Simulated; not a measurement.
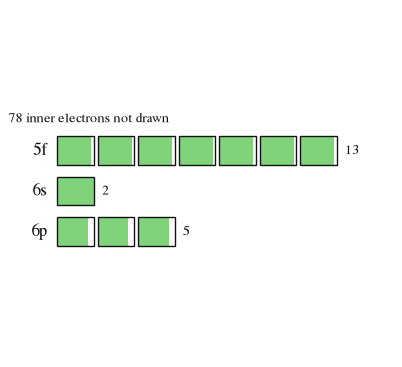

Fig. 1: The outer shells as the input fills them: a box for each of the 2l + 1 orbitals, shaded by the share of the shell that is filled, with the electron count at the right.

## Atomic calculation, with input and output: Hs¹⁰⁺

- system: the Hs¹⁰⁺ ion in the configuration [Xe] 4f14 5d10 5f13 6s2 6p5 (5f5/2: 6, 5f7/2: 7, 6p1/2: 2, 6p3/2: 3).
- method: Dirac Kohn-Sham, relativistic LDA (MacDonald-Vosko exchange, VWN5 correlation), spin-unpolarised, spherical densities, finite nucleus (the in-house radial solver)

### Input
```
Z 108
configuration [Hg] 5f6 5f7 6p2 6p3
relativity Dirac
functional lda_x_rel,vwn5
spin unpolarised
j_filling energy
nucleus finite rms 5.9666 fm
c 137.035999084
```

Energies in input and log are in hartree, lengths in bohr (the nuclear radius in fm).

Hardware: 1 CPU thread, shared host.

### The program's output
```
1s1/2   1   2.0000       -6324.43238421
2s1/2   1   2.0000       -1267.41593640
2p1/2   1   2.0000       -1232.43398289
2p3/2   1   4.0000        -914.07201313
3s1/2   1   2.0000        -340.31751931
3p1/2   1   2.0000        -323.58337721
3p3/2   1   4.0000        -247.12332331
3d3/2   1   4.0000        -221.10140262
3d5/2   1   6.0000        -207.32364219
4s1/2   1   2.0000         -99.00955761
4p1/2   1   2.0000         -90.94959069
4p3/2   1   4.0000         -69.45613839
4d3/2   1   4.0000         -56.89487524
4d5/2   1   6.0000         -53.26260220
4f5/2   1   6.0000         -36.64399402
4f7/2   1   8.0000         -35.58676701
5s1/2   1   2.0000         -28.73975340
5p1/2   1   2.0000         -25.21372953
5p3/2   1   4.0000         -19.19333254
5d3/2   1   4.0000         -14.04520049
5d5/2   1   6.0000         -13.16323170
5f5/2   1   6.0000          -7.14274187
5f7/2   1   7.0000          -6.96580095
6s1/2   1   2.0000          -9.12102488
6p1/2   1   2.0000          -7.86823605
6p3/2   1   3.0000          -6.54316423
Etot -42687.23243979692
Ekin 58243.80823160765
Encl -115315.32322912542
Eh 14881.706522782399
Exc -497.42396506153864
err 1.0581241683719451e-08
it 14
```

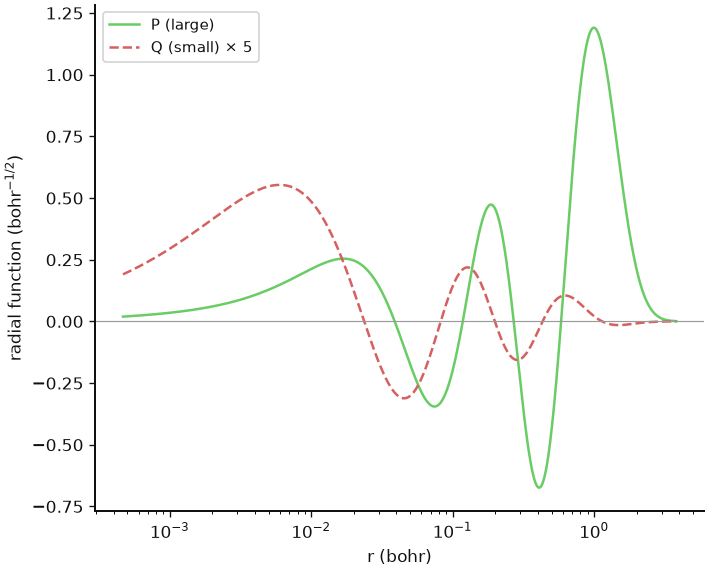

Fig. 2: The large and small radial components of one occupied spinor. It is 6p1/2. The spinor has κ = 1: the large component has l = 1 and 4 radial nodes (r = 0.0389, 0.118, 0.270 and 0.584 bohr), the small one has l = 0. The small component carries 0.060 % of the norm; ⟨r⟩ = 1.06 bohr and the eigenvalue is −214.1 eV. The nodes of P give n − l − 1 and its extent picks the shell; Q has as many nodes as P for κ < 0 and one more for κ > 0.

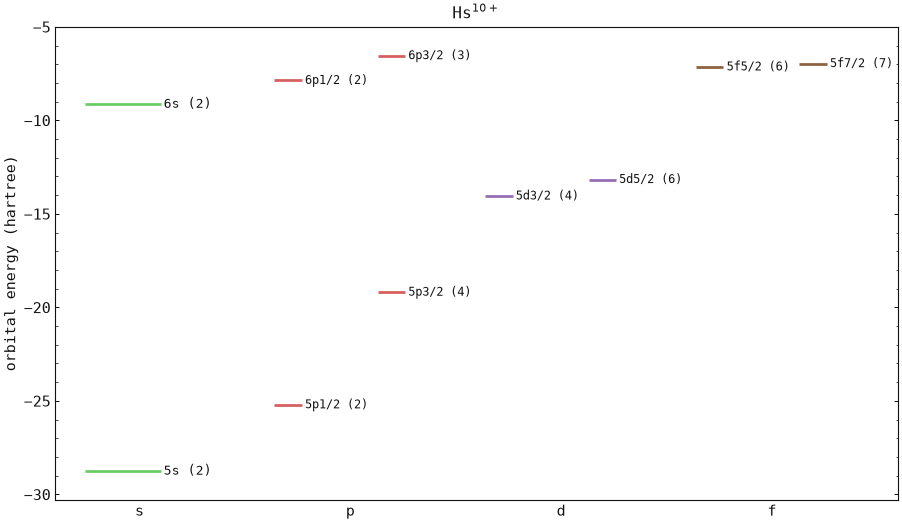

Fig. 3: The outer levels are drawn (occupations in brackets, the lower j at the left of each column). The highest occupied level is 6p3/2 at −6.54 hartree. The highest 5 occupied levels, from the top down, are 6p3/2 (−6.54 hartree), 5f7/2 (−6.97 hartree), 5f5/2 (−7.14 hartree), 6p1/2 (−7.87 hartree), 6s (−9.12 hartree). Spin-orbit splittings: 5f 0.177 hartree, 6p 1.33 hartree, 5d 0.882 hartree, 5p 6.02 hartree.

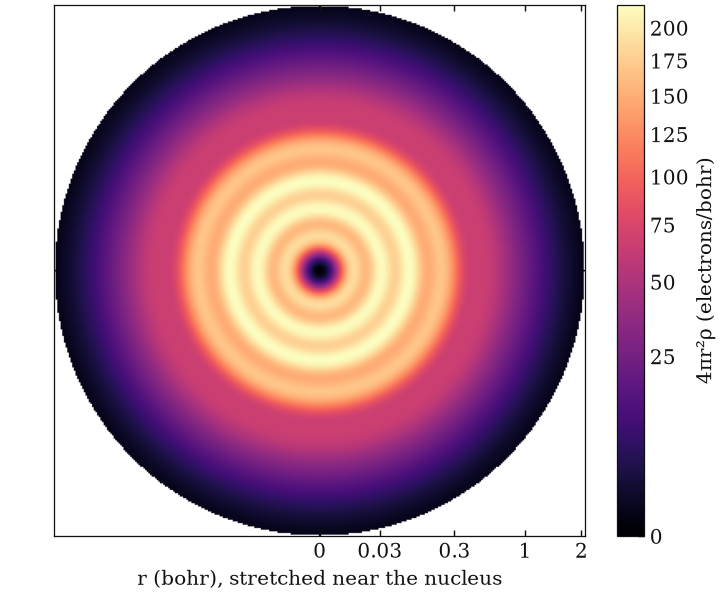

Fig. 4: The radial density 4πr²ρ as a disc about the nucleus, with the radius drawn as r to the power 0.35. There are 5 maxima, at r = 0.00623, 0.0329, 0.0945, 0.224 and 0.511 bohr, parted by minima at 0.0143, 0.0580, 0.163 and 0.450 bohr, inside which lie 2.2, 10.7, 30.3 and 63.8 electrons. The outermost maximum rises little above the minimum before it. The configuration has 6 principal shells, so not every shell has a maximum of its own.

### Summary

```
                       quantity                 value
                        outcome             converged
                   total energy   −42687.2324 hartree
                 kinetic energy    58243.8082 hartree
        electron–nucleus energy  −115315.3232 hartree
                 Hartree energy    14881.7065 hartree
    exchange–correlation energy   −497.423965 hartree
radius at density 0.001 e/bohr³             2.46 bohr
                 SCF iterations                    14
```

The run behind this took 0.2 s of wall time on one thread (processor not recorded).
